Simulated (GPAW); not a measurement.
# Core-hole calculation of the Se K edge in MoSe2 (R3m), part 3 of 4

How does the Se K edge of MoSe2 (R3m) move when the bonds are compressed or stretched?

GPAW 26.7.0; X-ray absorption from dipole matrix elements to empty bands, plane-wave PAW LDA.

So far. Step 4 (Spectrum with FCH, Se atom 2): The energy difference (zero at 12672 eV) isn't read as a photon energy: for so heavy an absorber the terms left out (the hole's spin, the functional's error) amount to tens of eV or more. Step 6 (Spectrum with FCH, Se atom 2): Against the first run the r.m.s. difference is 5 %. The highest intensity below 24 eV goes from 1.0 eV (1.94) to 1.2 eV (1.92).

## (8) Spectrum with FCH, Se atom 2

Shorter bonds are expected to push antibonding states and scattering resonances up, and longer ones down; the cell is scaled to test that.

Changed against the first core-hole run: volume scale from 1 to 0.97.

xas.py reads:

```python
import numpy as np
from ase import Atoms
from ase.parallel import parprint, paropen
from gpaw import GPAW, PW, FermiDirac, Mixer, MixerDif, setup_paths
from gpaw.test import gen
setup_paths.insert(0, '.')
gen('Se', name='fch1s', xcname='LDA', corehole=(1, 0, 1), write_xml=True)
from gpaw.mpi import world
world.barrier()

atoms = Atoms('Mo3Se6',
    cell=[[-4.88812061, -2.82215775, 0],
     [4.88812061, -2.82215775, 0],
     [1.62937354, 0.94071925, 6.39870261]],
    scaled_positions=[[0.3333, 0, 0.9999],
     [0.99996667, 0.33333333, 0.9999],
     [0.66663333, 0.66666667, 0.9999],
     [0.5833, 0, 0.7499],
     [0.24996667, 0.33333333, 0.7499],
     [0.91663333, 0.66666667, 0.7499],
     [0.74963333, 0, 0.2489],
     [0.4163, 0.33333333, 0.2489],
     [0.08296667, 0.66666667, 0.2489]],
    pbc=True)
atoms.calc = calc = GPAW(legacy_gpaw=True, mode=PW(430, force_complex_dtype=True), xc='LDA', setups={3: 'fch1s'},
    kpts={'size': (4, 4, 3), 'gamma': True}, occupations=FermiDirac(0.02),
    charge=0, mixer=Mixer(0.1, 5, 50), maxiter=150,
    convergence={'density': 0.0001, 'eigenstates': 1e-6}, txt='scf.txt')
energy = atoms.get_potential_energy() + calc.get_reference_energy()
ef = calc.get_fermi_level()
out = dict(energy=energy, fermi=ef, forces=atoms.get_forces().tolist())
parprint(f'all-electron energy {energy:.4f} eV, Fermi level {ef:.4f} eV')
ev = np.array([[calc.get_eigenvalues(k, s) for k in range(len(calc.get_ibz_k_points()))] for s in range(calc.get_number_of_spins())])
out['homo'], out['lumo'], out['counts'] = ev[ev < ef].max(), ev[ev > ef].min(), sorted(set((ev < ef).sum((0, 2)).tolist()))
out['filled'] = (ev[:, 0] < ef).sum(1).tolist()

from ase.units import Ha
from gpaw.xas import dipole_matrix_elements
nb = int(calc.get_number_of_electrons() / 2) + 123
top, nb = nb, nb + 8 + nb // 12
nscf = calc.fixed_density(kpts={'size': (5, 5, 4), 'gamma': True}, nbands=nb,
    convergence={'bands': top, 'eigenstates': 5e-3}, maxiter=60, txt='nscf.txt')
cell = atoms.cell.array
ops = [cell.T @ U.T @ np.linalg.inv(cell.T) for U in nscf.wfs.kd.symmetry.op_scc]
filled = [39]  # bands filled in the ground state, by spin
E = np.arange(-6, 34, 0.1)
fwhm = np.interp(E, [4, 25], [2.33, 3.5])
Y, X, zero, highest = 0, 0, 1e9, 1e9
for spin in range(nscf.get_number_of_spins()):
    wfs = nscf.wfs
    mine = wfs.bd.get_slice()  # this rank's bands
    A = dipole_matrix_elements(wfs.setups[3])
    eps = np.zeros((wfs.kd.nibzkpts, nb))
    d = np.zeros((3, A.shape[1], wfs.kd.nibzkpts, nb), complex)
    for kpt in wfs.kpt_u:
        if kpt.s == spin and 3 in kpt.P_ani:
            eps[kpt.k, mine] = kpt.eps_n * Ha
            d[:, :, kpt.k, mine] = (kpt.weight * wfs.nspins / 2) ** 0.5 * np.inner(A, kpt.P_ani[3])
    world.sum(eps)
    world.sum(d)
    T = np.einsum('amkn,bmkn->abkn', d, d.conj()).real
    T = sum(np.einsum('ai,ijkn,bj->abkn', R, T, R) for R in ops) / len(ops)
    empty = np.ones_like(eps, bool) & (np.arange(nb) >= filled[spin])
    zero, highest = min(zero, eps[empty].min()), min(highest, eps[:, top - 1].min())
    lines = [(eps, T, empty)] if spin == 0 else lines + [(eps, T, empty)]
for eps, T, empty in lines:
    f = np.einsum('aakn->akn', T).reshape(3, -1)
    x = eps.ravel() - zero
    w = np.interp(x, E, fwhm) / 2.35482
    g = np.exp(-0.5 * ((E[:, None] - x) / w) ** 2) / (w * (2 * np.pi) ** 0.5)
    Y = Y + (f * empty.ravel()) @ g.T
    X = X + (f * ~empty.ravel()) @ g.T
out.update(E=E.round(2).tolist(), xas=Y.tolist(), xes=X.tolist(), zero=zero, valid=highest - zero, nk=len(eps), nb=nb)
for i in range(0, len(E), 10):
    parprint(f'{E[i]:7.2f}', *(f'{v:10.3e}' for v in Y[:, i]))
import json
with paropen('out.json', 'w') as f:
    json.dump(out, f)
```

Launch:

```console
> OMP_NUM_THREADS=1 mpirun -n 4 gpaw python xas.py
```

Numbers of over 12 decimals in the logs are rounded to 6 here.

Output:

```text
Input parameters:
  convergence: {density: 0.0001,
                eigenstates: 1e-06}
  kpts: {gamma: True,
         size: (4, 4, 3)}
  maxiter: 150
  mixer: {backend: pulay,
          beta: 0.1,
          method: separate,
          nmaxold: 5,
          weight: 50}
  mode: {ecut: 430.0,
         force_complex_dtype: True,
         name: pw}
  occupations: {fixmagmom: False,
                name: fermi-dirac,
[...]
*p    :     0.350513
*d    :     0.000000
--------------------------------

Diagonalizing with gridspacing h=0.050

state   all-electron     PAW
-------------------------------
4s:      -1.105925    -1.106630
4p:      -0.649487    -0.650084
*d:                   -0.134651
*f:                   -0.017877
-------------------------------
all-electron energy -713568.9435 eV, Fermi level 8.8082 eV
[...]
32.00  8.289e-08  8.304e-08  9.206e-08
  33.00  8.258e-08  8.265e-08  9.043e-08
[key lines of the parts left out:]
Converged after 16 iterations.
Dipole moment: (0.011603, 0.006698, 0.193761) |e|*Ang
Free energy:    -87.645053
Fermi level: 8.80824
```

The job ended after 2.4 min (4 MPI ranks of Arm Neoverse V2, shared host; peak memory 0.5 GiB).

```csv
E (eV),first run,this run
-2.0,0.05,0.04
-1.0,0.38,0.36
0.0,1.29,1.25
1.0,1.94,1.92
2.0,1.58,1.60
3.0,0.87,0.92
4.0,0.36,0.40
5.0,0.32,0.31
6.0,0.58,0.54
7.0,0.90,0.87
8.0,1.12,1.10
9.0,1.15,1.14
10.0,1.13,1.11
11.0,1.15,1.12
12.0,1.17,1.15
13.0,1.13,1.13
14.0,1.03,1.05
15.0,0.93,0.96
16.0,0.86,0.88
17.0,0.83,0.85
18.0,0.87,0.87
19.0,0.92,0.92
20.0,0.91,0.93
21.0,0.87,0.89
22.0,0.85,0.85
23.0,0.83,0.83
24.0,0.82,0.82
25.0,0.85,0.83
26.0,0.90,0.87
27.0,0.95,0.93
28.0,0.99,0.96
29.0,1.00,0.99
30.0,1.00,1.00
31.0,0.97,0.98
32.0,0.95,0.95
```

The scaled spectrum changes by 2 % r.m.s. The highest intensity below 24 eV goes from 1.0 eV (1.94) to 1.2 eV (1.93).

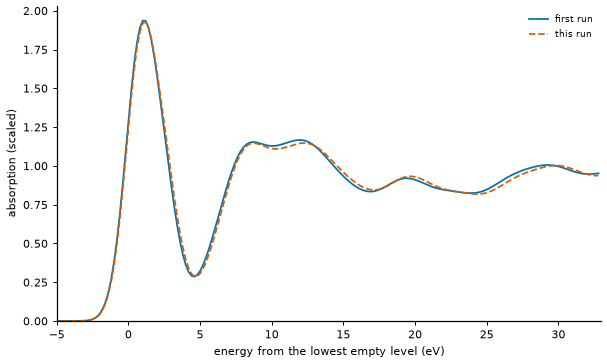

The effect of the change (volume scale from 1 to 0.97).

The photon energy of the zero moves by +0.06 eV.

## (9) Reference energy of the supercell

The cell changes for the next run, so it gets a reference energy of its own.

The cell differs from the one that the last finished run ended in (a 5.644 → 5.758 Å, b 5.644 → 5.758 Å, c 6.670 → 6.804 Å).

scf.py reads:

```python
import numpy as np
from ase import Atoms
from ase.parallel import parprint, paropen
from gpaw import GPAW, PW, FermiDirac, Mixer, MixerDif, setup_paths
from gpaw.test import gen
setup_paths.insert(0, '.')
gen('Se', name='nch1s', xcname='LDA', corehole=(1, 0, 0), write_xml=True)
from gpaw.mpi import world
world.barrier()

atoms = Atoms('Mo3Se6',
    cell=[[-4.98689714, -2.8791864, 0],
     [4.98689714, -2.8791864, 0],
     [1.66229905, 0.9597288, 6.52800416]],
    scaled_positions=[[0.3333, 0, 0.9999],
     [0.99996667, 0.33333333, 0.9999],
     [0.66663333, 0.66666667, 0.9999],
     [0.5833, 0, 0.7499],
     [0.24996667, 0.33333333, 0.7499],
     [0.91663333, 0.66666667, 0.7499],
     [0.74963333, 0, 0.2489],
     [0.4163, 0.33333333, 0.2489],
     [0.08296667, 0.66666667, 0.2489]],
    pbc=True)
atoms.calc = calc = GPAW(legacy_gpaw=True, mode=PW(430, force_complex_dtype=True), xc='LDA', setups={3: 'nch1s'},
    kpts={'size': (4, 4, 3), 'gamma': True}, occupations=FermiDirac(0.02),
    charge=0, mixer=Mixer(0.1, 5, 50), maxiter=150,
    convergence={'density': 0.0001, 'eigenstates': 1e-6}, txt='scf.txt')
energy = atoms.get_potential_energy() + calc.get_reference_energy()
ef = calc.get_fermi_level()
out = dict(energy=energy, fermi=ef, forces=atoms.get_forces().tolist())
parprint(f'all-electron energy {energy:.4f} eV, Fermi level {ef:.4f} eV')
ev = np.array([[calc.get_eigenvalues(k, s) for k in range(len(calc.get_ibz_k_points()))] for s in range(calc.get_number_of_spins())])
out['homo'], out['lumo'], out['counts'] = ev[ev < ef].max(), ev[ev > ef].min(), sorted(set((ev < ef).sum((0, 2)).tolist()))
out['filled'] = (ev[:, 0] < ef).sum(1).tolist()
import json
with paropen('out.json', 'w') as f:
    json.dump(out, f)
```

Launch:

```console
> OMP_NUM_THREADS=1 mpirun -n 4 gpaw python scf.py
```

Output:

```text
Input parameters:
  convergence: {density: 0.0001,
                eigenstates: 1e-06}
  kpts: {gamma: True,
         size: (4, 4, 3)}
  maxiter: 150
  mixer: {backend: pulay,
          beta: 0.1,
          method: separate,
          nmaxold: 5,
          weight: 50}
  mode: {ecut: 430.0,
         force_complex_dtype: True,
         name: pw}
  occupations: {fixmagmom: False,
                name: fermi-dirac,
[...]
4s(2) :    -0.642093     1.095786
*s    :     0.357907
4p(4) :    -0.244602     1.027373
*p    :     0.755398
*d    :     0.000000
--------------------------------

Diagonalizing with gridspacing h=0.050

state   all-electron     PAW
-------------------------------
4s:      -0.642093    -0.642657
4p:      -0.244602    -0.244988
*d:                    0.040490
*f:                    0.073581
-------------------------------
all-electron energy -726231.3456 eV, Fermi level 8.0170 eV
[key lines of the parts left out:]
Converged after 14 iterations.
Dipole moment: (0.040973, 0.023656, 0.064276) |e|*Ang
Free energy:    -68.864697
Fermi level: 8.01704
```

It took 28 s on 4 MPI ranks; peak memory 0.25 GiB.

Reference energy: -726231.346 eV with the cores included.

## (10) Spectrum with FCH, Se atom 2

Shorter bonds are expected to push antibonding states and scattering resonances up, and longer ones down; the cell is scaled to test that.

Changed against the first core-hole run: volume scale from 1 to 1.03.

xas.py, as its differences from that of step 8:

```diff
@@ -11,5 +11,5 @@
 atoms = Atoms('Mo3Se6',
-    cell=[[-4.88812061, -2.82215775, 0],
-     [4.88812061, -2.82215775, 0],
-     [1.62937354, 0.94071925, 6.39870261]],
+    cell=[[-4.98689714, -2.8791864, 0],
+     [4.98689714, -2.8791864, 0],
+     [1.66229905, 0.9597288, 6.52800416]],
     scaled_positions=[[0.3333, 0, 0.9999],
@@ -38,3 +38,3 @@
 from gpaw.xas import dipole_matrix_elements
-nb = int(calc.get_number_of_electrons() / 2) + 123
+nb = int(calc.get_number_of_electrons() / 2) + 129
 top, nb = nb, nb + 8 + nb // 12
```

Launch:

```console
> OMP_NUM_THREADS=1 mpirun -n 4 gpaw python xas.py
```

Output:

```text
Input parameters:
  convergence: {density: 0.0001,
                eigenstates: 1e-06}
  kpts: {gamma: True,
         size: (4, 4, 3)}
  maxiter: 150
  mixer: {backend: pulay,
          beta: 0.1,
          method: separate,
          nmaxold: 5,
          weight: 50}
  mode: {ecut: 430.0,
         force_complex_dtype: True,
         name: pw}
  occupations: {fixmagmom: False,
                name: fermi-dirac,
[...]
*p    :     0.350513
*d    :     0.000000
--------------------------------

Diagonalizing with gridspacing h=0.050

state   all-electron     PAW
-------------------------------
4s:      -1.105925    -1.106630
4p:      -0.649487    -0.650084
*d:                   -0.134651
*f:                   -0.017877
-------------------------------
all-electron energy -713568.1969 eV, Fermi level 7.9269 eV
[...]
32.00  8.340e-08  8.348e-08  9.302e-08
  33.00  8.468e-08  8.469e-08  9.501e-08
[key lines of the parts left out:]
Converged after 17 iterations.
Dipole moment: (0.015034, 0.008680, 0.212086) |e|*Ang
Free energy:    -86.898519
Fermi level: 7.92688
```

Elapsed: 2.7 min, on 4 MPI ranks; peak memory 0.52 GiB.

```csv
E (eV),first run,this run
-2.0,0.05,0.05
-1.0,0.38,0.40
0.0,1.29,1.33
1.0,1.94,1.95
2.0,1.58,1.55
3.0,0.87,0.81
4.0,0.36,0.33
5.0,0.32,0.35
6.0,0.58,0.62
7.0,0.90,0.93
8.0,1.12,1.13
9.0,1.15,1.16
10.0,1.13,1.15
11.0,1.15,1.18
12.0,1.17,1.18
13.0,1.13,1.12
14.0,1.03,1.01
15.0,0.93,0.91
16.0,0.86,0.84
17.0,0.83,0.83
18.0,0.87,0.87
19.0,0.92,0.91
20.0,0.91,0.89
21.0,0.87,0.86
22.0,0.85,0.85
23.0,0.83,0.83
24.0,0.82,0.84
25.0,0.85,0.87
26.0,0.90,0.93
27.0,0.95,0.98
28.0,0.99,1.00
29.0,1.00,1.01
30.0,1.00,0.99
31.0,0.97,0.96
32.0,0.95,0.96
```

Against the first run the r.m.s. difference is 2 %. The highest intensity below 24 eV stays at 1.0 eV.

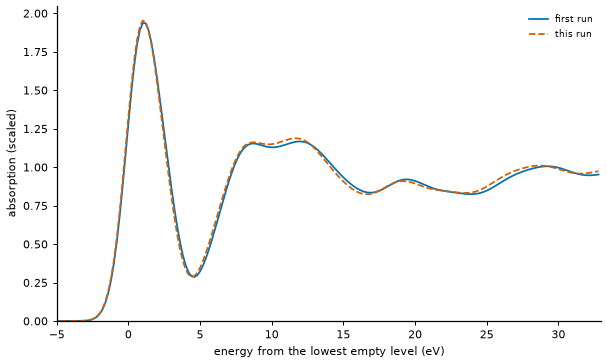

The effect of the change (volume scale from 1 to 1.03).

The photon energy of the zero moves by -0.06 eV.

## (11) Reference energy of the supercell

The cell changes for the next run, so it gets a reference energy of its own.

The cell differs from the one that the last finished run ended in (a 5.758 → 5.814 Å, b 5.758 → 5.814 Å, c 6.804 → 6.870 Å).

scf.py, as its differences from that of step 9:

```diff
@@ -11,5 +11,5 @@
 atoms = Atoms('Mo3Se6',
-    cell=[[-4.98689714, -2.8791864, 0],
-     [4.98689714, -2.8791864, 0],
-     [1.66229905, 0.9597288, 6.52800416]],
+    cell=[[-5.03485101, -2.90687259, 0],
+     [5.03485101, -2.90687259, 0],
+     [1.67828367, 0.96895753, 6.59077728]],
     scaled_positions=[[0.3333, 0, 0.9999],
```

Launch:

```console
> OMP_NUM_THREADS=1 mpirun -n 4 gpaw python scf.py
```

Output:

```text
Input parameters:
  convergence: {density: 0.0001,
                eigenstates: 1e-06}
  kpts: {gamma: True,
         size: (4, 4, 3)}
  maxiter: 150
  mixer: {backend: pulay,
          beta: 0.1,
          method: separate,
          nmaxold: 5,
          weight: 50}
  mode: {ecut: 430.0,
         force_complex_dtype: True,
         name: pw}
  occupations: {fixmagmom: False,
                name: fermi-dirac,
[...]
4s(2) :    -0.642093     1.095786
*s    :     0.357907
4p(4) :    -0.244602     1.027373
*p    :     0.755398
*d    :     0.000000
--------------------------------

Diagonalizing with gridspacing h=0.050

state   all-electron     PAW
-------------------------------
4s:      -0.642093    -0.642657
4p:      -0.244602    -0.244988
*d:                    0.040490
*f:                    0.073581
-------------------------------
all-electron energy -726231.1652 eV, Fermi level 7.6299 eV
[key lines of the parts left out:]
Converged after 14 iterations.
Dipole moment: (0.042249, 0.024393, 0.066767) |e|*Ang
Free energy:    -68.684212
Fermi level: 7.62991
```

Wall time 29 s (4 MPI ranks); peak memory 0.25 GiB.

Reference energy: -726231.165 eV with the cores included.

(Part 3 of 4 ends here.)

[Banner, clock and machine lines of the logs are left out without a mark of their own.]

[Logs are printed without paths, hosts, clocks, repeated set-up lines and the standing remarks that a program may print on its own settings, such as how far it seeks lower states.]

[Hosts, paths, dates, database ids (printed as entryN), source tags and the programs' standing remarks are cut or masked in the printed files.]

[Lists of maxima count a maximum above −3 eV only where it reaches 4 % of the highest in the window and stands out from its surroundings by 2 % of it (1.5 % where it reaches 55 %); shoulders and weaker maxima are passed over, and of the rest the first, up to two pre-edge ones and the few strongest are named.]
